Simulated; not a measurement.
Ge2Sb: single-point calculation

The run: single-point calculation of Ge2Sb, multiplicity 2. Method and program: UHF-MP2, frozen core/def2-TZVP.

The geometry comes from this level: PBE0-D4/def2-TZVP.

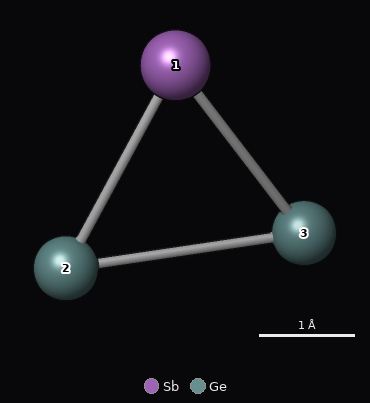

Figure 1. The input geometry (ball-and-stick view, seen at a tilt; atoms are numbered from 1 in the order of the input). Sticks mark near contacts. Bond lengths as drawn: Ge–Ge 2.58 Å and Ge–Sb 2.54 to 2.55 Å.

Key numbers

| quantity | value |
| --- | --- |
| outcome | converged |
| total energy | −119479.4550 eV |
| mean-field energy | −119458.2177 eV |
| ⟨S²⟩ | 0.967 |
| SCF solution under orbital rotations | stable |
| HOMO (either spin) | −7.83 eV |
| LUMO (either spin) | −0.47 eV |
| hardware | 4 threads of Arm Neoverse V1, 23 GiB of memory available, shared host |
| wall time | 4.7 s (CPU time 17 s) |
| peak memory | 0.42 GiB |

Notes

⟨S²⟩ is 0.97 against 0.75 for a pure state: the solution is spin-contaminated.

Input
```yaml
crystal:
  periodic: [false, false, false]
  atoms:
    - {symbol: Sb, position_ang: [0.442956, 0.078159, 1.391728]}
    - {symbol: Ge, position_ang: [0.853709, -0.684113, -0.999570]}
    - {symbol: Ge, position_ang: [-1.296665, 0.605953, -0.392157]}
basis:
  gaussian: {orbitals: def2-TZVP, initial_orbitals: start.molden}
magnetization: {spin_polarized: true, initial_magnetization: 1}
correlation: {method: mp2}
scf: {omitted_lower_state_checks: [starts]}
output: {orbitals: {seedname: orbitals}}
```

Launch command:
```bash
dft run in.yaml --threads 4 --pin off --events-out ev --progress --plain --max-ram 3916MiB
```

What the program printed
```
Functional definition: HF
  name "HF"
  cite "Fock, Z. Phys. 61, 126 (1930) doi:10.1007/BF01340294"
  parent pbe
  exchange = exact_x
  correlation = 0
these checks for a lower state are left out or cut short: starts
1115 factors; integrals over basis functions are off by at most 9.4e-4 eV
mean field evaluation 1: about -119457.3038 eV, gradient 2.3e1 eV
mean field evaluation 2: about -119458.1563 eV, gradient 1.1e0 eV
mean field evaluation 4: about -119458.2089 eV, gradient 2.1e-1 eV
mean field evaluation 8: about -119458.2177 eV, gradient 9.4e-4 eV
mean field -119458.21769123 eV, -4390.0085284647 hartree, gradient 9.7e-6 eV, S^2 0.967486; 0 other end points of the search recorded, 0 dependent functions left out
22 core orbitals not correlated: weight in the atoms' cores, before any rotation towards them, 1.000 or more for the frozen orbitals, at most 0.000 for the correlated occupied ones
reference -119458.21769123 eV, -4390.0085284647 hartree; 22, 21 occupied and 102, 103 virtual orbitals, 1115 factors
second order -21.23731679 eV of doubles, -0.00000000 eV of singles
Total energy: -119479.45500803 eV, -4390.7889854617 hartree
Checks for a lower state left out: starts
```

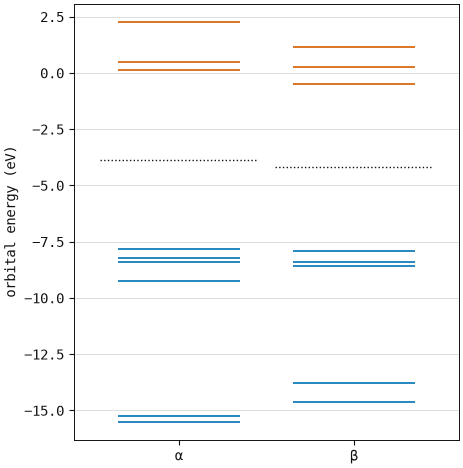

Figure 2. Orbital energies near the frontier for α and β spins; the dotted line parts filled from empty levels, and levels within 0.02 eV of each other stand side by side. α: highest filled −7.83 eV, lowest empty 0.13 eV, 7.96 eV apart; β: highest filled −7.90 eV, lowest empty −0.47 eV, 7.43 eV apart.
